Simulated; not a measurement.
# C4H6O2: one molecule under many settings

How do the results and run time of C4H6O2 respond when the settings are drawn wide?

Method: the settings change from run to run; program: unnamed code, Gaussian basis.

### 1 The geometry

The geometry comes from an earlier relaxation with PBE0-D4 in a triple-zeta def2 set; it is a stationary point, not always the lowest conformer.

SMILES `C#COC(C)O`, 12 atoms, charge 0, spin multiplicity 1.

Atoms are counted from 1 here; the program's logs count them from 0.

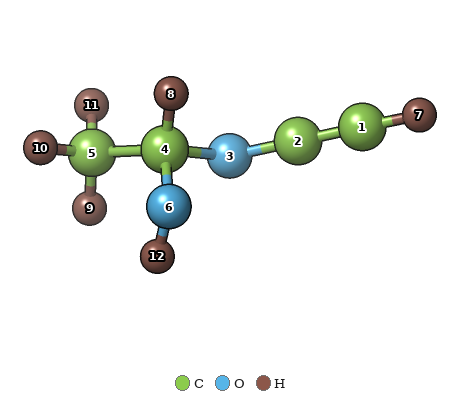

The structure; carbon green, oxygen blue, hydrogen brown; atoms are numbered from 1 in the order of the file.

### 2 PBE0-DH/ANO-RCC-VTZP

File in.yaml:

```yaml
crystal:
  periodic: [false, false, false]
  atoms:
    - {symbol: C, position_ang: [-2.596471, 0.628570, 1.317451]}
    - {symbol: C, position_ang: [-1.646355, 0.057278, 0.860593]}
    - {symbol: O, position_ang: [-0.634037, -0.597807, 0.391734]}
    - {symbol: C, position_ang: [0.453803, 0.217190, -0.121351]}
    - {symbol: C, position_ang: [1.598368, -0.733590, -0.339676]}
    - {symbol: O, position_ang: [0.064793, 0.901649, -1.250721]}
    - {symbol: H, position_ang: [-3.443996, 1.132619, 1.712401]}
    - {symbol: H, position_ang: [0.673861, 0.977128, 0.632324]}
    - {symbol: H, position_ang: [1.314246, -1.501464, -1.064453]}
    - {symbol: H, position_ang: [2.458789, -0.183911, -0.721652]}
    - {symbol: H, position_ang: [1.873057, -1.227659, 0.592372]}
    - {symbol: H, position_ang: [-0.039059, 0.274695, -1.974922]}
basis:
  gaussian: {orbitals: ANO-RCC-VTZP}
hamiltonian: {xc: {name: PBE0-DH}}
output: {forces: true}
```

Started as:

```console
$ dft run in.yaml --threads 4 --pin off --events-out ev --progress --plain --max-ram 10444MiB
```

Output, cut to the lines that bear on the results:

```text
Functional definition: PBE0-DH
  name "PBE0-DH"
  cite "Brémond & Adamo, J. Chem. Phys. 135, 024106 (2011) doi:10.1063/1.3604569"
  cite "Perdew, Burke & Ernzerhof, Phys. Rev. Lett. 77, 3865 (1996) doi:10.1103/PhysRevLett.77.3865"
[...]
1532 factors; integrals over basis functions are off by at most 9.6e-4 eV
[...]
mean field -8331.34105003 eV, -306.1711364026 hartree, gradient 1.4e-6 eV, S^2 0.000000; 0 other end points of the search recorded, 0 dependent functions left out
6 core orbitals not correlated: weight in the atoms' cores, before any rotation towards them, 1.000 or more for the frozen orbitals, at most 0.000 for the correlated occupied ones
reference -8331.34108286 eV, -306.1711376093 hartree; 17, 17 occupied and 241, 241 virtual orbitals, 1532 factors
second order -37.52893751 eV of doubles, -0.00000000 eV of singles
[...]
Total energy: -8336.03220005 eV, -306.3435329863 hartree
Relativity: scalar
Atom 0 at    -2.596471     0.628570     1.317451 Å, force     0.149073    -0.086081    -0.073866 eV/Å
Atom 1 at    -1.646355     0.057278     0.860593 Å, force    -0.152786     0.124991     0.073431 eV/Å
Atom 2 at    -0.634037    -0.597807     0.391734 Å, force     0.129347     0.187597    -0.077351 eV/Å
Atom 3 at     0.453803     0.217190    -0.121351 Å, force    -0.125443     0.022345     0.081848 eV/Å
Atom 4 at     1.598368    -0.733590    -0.339676 Å, force     0.013353    -0.031536    -0.015357 eV/Å
Atom 5 at     0.064793     0.901649    -1.250721 Å, force     0.019639    -0.354067    -0.089140 eV/Å
Atom 6 at    -3.443996     1.132619     1.712401 Å, force     0.132179    -0.079552    -0.061019 eV/Å
Atom 7 at     0.673861     0.977128     0.632324 Å, force    -0.047314    -0.132240    -0.124483 eV/Å
Atom 8 at     1.314246    -1.501464    -1.064453 Å, force     0.032758     0.114731     0.100922 eV/Å
Atom 9 at     2.458789    -0.183911    -0.721652 Å, force    -0.128877    -0.070203     0.053772 eV/Å
Atom 10 at     1.873057    -1.227659     0.592372 Å, force    -0.053488     0.080480    -0.131006 eV/Å
Atom 11 at    -0.039059     0.274695    -1.974922 Å, force     0.031560     0.223536     0.262247 eV/Å
Dipole moment:     0.421826    -0.135962    -0.195244 e Å
```

Wall time 88 s (4 threads, shared host); peak memory 1.1 GiB.

Largest force 0.366 eV/Å, dipole 2.33 D.

### 3 HSE06/ANO-RCC-VTZP

Set apart from the defaults: D4 dispersion, relativity set to none.

in.yaml, as its differences from that of step 2:

```diff
@@ -17,3 +17,3 @@
   gaussian: {orbitals: ANO-RCC-VTZP}
-hamiltonian: {xc: {name: PBE0-DH}}
+hamiltonian: {xc: {name: HSE06}, dispersion: d4, pseudopotentials: {relativity: none}}
 output: {forces: true}
```

The command is unchanged.

Output, cut to the lines that bear on the results:

```text
Functional definition: HSE06
  name "HSE06"
  cite "Heyd, Scuseria & Ernzerhof, J. Chem. Phys. 118, 8207 (2003) doi:10.1063/1.1564060"
  cite "Krukau, Vydrov, Izmaylov & Scuseria, J. Chem. Phys. 125, 224106 (2006) doi:10.1063/1.2404663"
  cite "Heyd & Scuseria, J. Chem. Phys. 120, 7274 (2004) doi:10.1063/1.1668634"
  cite "Ernzerhof & Perdew, J. Chem. Phys. 109, 3313 (1998) doi:10.1063/1.476928"
  cite "Perdew, Burke & Ernzerhof, Phys. Rev. Lett. 77, 3865 (1996) doi:10.1103/PhysRevLett.77.3865"
  parent pbe
[...]
  # The whole range is PBE's own exchange, as in plane waves. The composition of these papers is wPBEh.
[...]
1662 factors; their error is unknown
134 factors; integrals over basis functions are off by at most 5.7e-7 eV
[...]
mean field -8330.63988763 eV, -306.1453691600 hartree, gradient 6.1e-5 eV, S^2 0.000000; 0 other end points of the search recorded, 0 dependent functions left out
[...]
WARN: the results are in doubt because the basis set is contracted for relativity, which is off
[...]
Atom 2 at    -0.634037    -0.597807     0.391734 Å, force     0.006337     0.007232    -0.002885 eV/Å
Atom 3 at     0.453803     0.217190    -0.121351 Å, force     0.009305     0.019372     0.044295 eV/Å
Atom 4 at     1.598368    -0.733590    -0.339676 Å, force     0.032091    -0.020070    -0.004524 eV/Å
Atom 5 at     0.064793     0.901649    -1.250721 Å, force    -0.016795    -0.064617    -0.082963 eV/Å
Atom 6 at    -3.443996     1.132619     1.712401 Å, force     0.024572    -0.015426    -0.011397 eV/Å
Atom 7 at     0.673861     0.977128     0.632324 Å, force    -0.011382    -0.023282    -0.016318 eV/Å
Atom 8 at     1.314246    -1.501464    -1.064453 Å, force     0.006430     0.015041     0.012948 eV/Å
Atom 9 at     2.458789    -0.183911    -0.721652 Å, force    -0.018975    -0.014127     0.010419 eV/Å
Atom 10 at     1.873057    -1.227659     0.592372 Å, force    -0.007839     0.011497    -0.020308 eV/Å
Atom 11 at    -0.039059     0.274695    -1.974922 Å, force     0.004281     0.067527     0.055620 eV/Å
Dipole moment:     0.424953    -0.140321    -0.199863 e Å
In doubt: the basis set is contracted for relativity, which is off
```

Wall time 26 s (4 threads, shared host); peak memory 1.2 GiB.

Largest force 0.106 eV/Å, dipole 2.35 D. The log holds a warning on this run.

### 4 LC-wPBE/cc-pVDZ

Options: a point charge of 2.00 e beside it.

in.yaml, as its differences from that of step 3:

```diff
@@ -16,4 +16,4 @@
 basis:
-  gaussian: {orbitals: ANO-RCC-VTZP}
-hamiltonian: {xc: {name: HSE06}, dispersion: d4, pseudopotentials: {relativity: none}}
+  gaussian: {orbitals: cc-pVDZ, point_charges: [{charge: 2.00, position_ang: [5.964, -0.706, -0.442]}]}
+hamiltonian: {xc: {name: LC-wPBE}}
 output: {forces: true}
```

Same command.

Output, cut to the lines that bear on the results:

```text
Functional definition: LC-wPBE
  name "LC-wPBE"
  cite "Vydrov & Scuseria, J. Chem. Phys. 125, 234109 (2006) doi:10.1063/1.2409292"
  cite "Heyd & Scuseria, J. Chem. Phys. 120, 7274 (2004) doi:10.1063/1.1668634"
  cite "Ernzerhof & Perdew, J. Chem. Phys. 109, 3313 (1998) doi:10.1063/1.476928"
  cite "Perdew, Burke & Ernzerhof, Phys. Rev. Lett. 77, 3865 (1996) doi:10.1103/PhysRevLett.77.3865"
  parent pbe
[...]
1338 factors; their error is unknown
400 factors; integrals over basis functions are off by at most 1.8e-5 eV
[...]
mean field -8332.21552400 eV, -306.2032727286 hartree, gradient 8.8e-6 eV, S^2 0.000000; 0 other end points of the search recorded, 0 dependent functions left out
[...]
reference -8332.21552401 eV, -306.2032727289 hartree; 23, 23 occupied and 91, 91 virtual orbitals, 1338 factors
Total energy: -8332.21552401 eV, -306.2032727289 hartree
[...]
Atom 2 at    -0.634037    -0.597807     0.391734 Å, force     1.694101    -0.518667    -0.679052 eV/Å
Atom 3 at     0.453803     0.217190    -0.121351 Å, force    -1.337810     0.053468     0.066925 eV/Å
Atom 4 at     1.598368    -0.733590    -0.339676 Å, force     0.009564    -0.325970     0.103058 eV/Å
Atom 5 at     0.064793     0.901649    -1.250721 Å, force     0.528999     0.092595     0.226467 eV/Å
Atom 6 at    -3.443996     1.132619     1.712401 Å, force    -0.363366     0.207640     0.163283 eV/Å
Atom 7 at     0.673861     0.977128     0.632324 Å, force     0.091593     0.190490     0.171596 eV/Å
Atom 8 at     1.314246    -1.501464    -1.064453 Å, force    -0.064860    -0.168891    -0.137135 eV/Å
Atom 9 at     2.458789    -0.183911    -0.721652 Å, force     0.332692     0.365375    -0.277322 eV/Å
Atom 10 at     1.873057    -1.227659     0.592372 Å, force    -0.073321    -0.184622     0.310836 eV/Å
Atom 11 at    -0.039059     0.274695    -1.974922 Å, force    -0.263967    -0.156065    -0.168677 eV/Å
Dipole moment:    -0.088482    -0.045068    -0.135705 e Å
```

It took 3.4 s on 4 threads, shared host.

Largest force 1.897 eV/Å, dipole 0.81 D.

### 5 wB97X/aug-cc-pVDZ

Set apart from the defaults: atoms shaken by 0.08 Å, relativity set to none.

File in.yaml:

```yaml
crystal:
  periodic: [false, false, false]
  atoms:
    - {symbol: C, position_ang: [-2.706328, 0.698300, 1.344657]}
    - {symbol: C, position_ang: [-1.689642, -0.037880, 0.874883]}
    - {symbol: O, position_ang: [-0.664872, -0.538765, 0.497926]}
    - {symbol: C, position_ang: [0.346415, 0.226821, -0.130738]}
    - {symbol: C, position_ang: [1.624436, -0.764629, -0.301018]}
    - {symbol: O, position_ang: [0.120514, 0.709132, -1.284033]}
    - {symbol: H, position_ang: [-3.519243, 1.091855, 1.592662]}
    - {symbol: H, position_ang: [0.857681, 1.032983, 0.638303]}
    - {symbol: H, position_ang: [1.307160, -1.645028, -1.074372]}
    - {symbol: H, position_ang: [2.400237, -0.216232, -0.766564]}
    - {symbol: H, position_ang: [1.827496, -1.229827, 0.663892]}
    - {symbol: H, position_ang: [-0.011975, 0.359117, -1.958083]}
basis:
  gaussian: {orbitals: aug-cc-pVDZ}
hamiltonian: {xc: {name: wB97X}, pseudopotentials: {relativity: none}}
output: {forces: true}
```

Launched as before.

Output, cut to the lines that bear on the results:

```text
Functional definition: wB97X
  name "wB97X"
  cite "Chai & Head-Gordon, J. Chem. Phys. 128, 084106 (2008) doi:10.1063/1.2834918"
  cite "Becke, J. Chem. Phys. 107, 8554 (1997) doi:10.1063/1.475007"
[...]
  # The coefficients of nought are those of the uniform gas.
[...]
      + exact_x_lr(omega)
[...]
      + integral(e_c_pw_opposite_spin*poly(b97_u_opposite, 1, cos1, cos2, cos3, cos4))
1642 factors; their error is unknown
778 factors; integrals over basis functions are off by at most 3.8e-6 eV
[...]
mean field -8331.68351232 eV, -306.1837216597 hartree, gradient 4.5e-5 eV, S^2 0.000000; 0 other end points of the search recorded, 0 dependent functions left out
[...]
reference -8331.68343954 eV, -306.1837189853 hartree; 23, 23 occupied and 169, 169 virtual orbitals, 1642 factors
Total energy: -8331.68343954 eV, -306.1837189853 hartree
[...]
Atom 2 at    -0.664872    -0.538765     0.497926 Å, force     4.800536    -3.365318    -1.858029 eV/Å
Atom 3 at     0.346415     0.226821    -0.130738 Å, force     7.156978    -2.114747     3.905504 eV/Å
Atom 4 at     1.624436    -0.764629    -0.301018 Å, force    -4.073902    -2.212777    -0.771349 eV/Å
Atom 5 at     0.120514     0.709132    -1.284033 Å, force     1.021519    13.658218    13.899954 eV/Å
Atom 6 at    -3.519243     1.091855     1.592662 Å, force    -7.140396     3.309106     2.111514 eV/Å
Atom 7 at     0.857681     1.032983     0.638303 Å, force    -2.305788    -1.352465    -1.740965 eV/Å
Atom 8 at     1.307160    -1.645028    -1.074372 Å, force     0.657350     1.900045     1.770504 eV/Å
Atom 9 at     2.400237    -0.216232    -0.766564 Å, force     1.198348     0.739545    -0.194903 eV/Å
Atom 10 at     1.827496    -1.229827     0.663892 Å, force     0.549082    -0.042873     0.049372 eV/Å
Atom 11 at    -0.011975     0.359117    -1.958083 Å, force    -3.316092   -10.417280   -17.156483 eV/Å
Dipole moment:     0.477955    -0.104722    -0.381501 e Å
```

It took 17 s on 4 threads, shared host; peak memory 0.77 GiB.

Largest force 20.344 eV/Å, dipole 2.98 D.

[end of part 1 of 2]
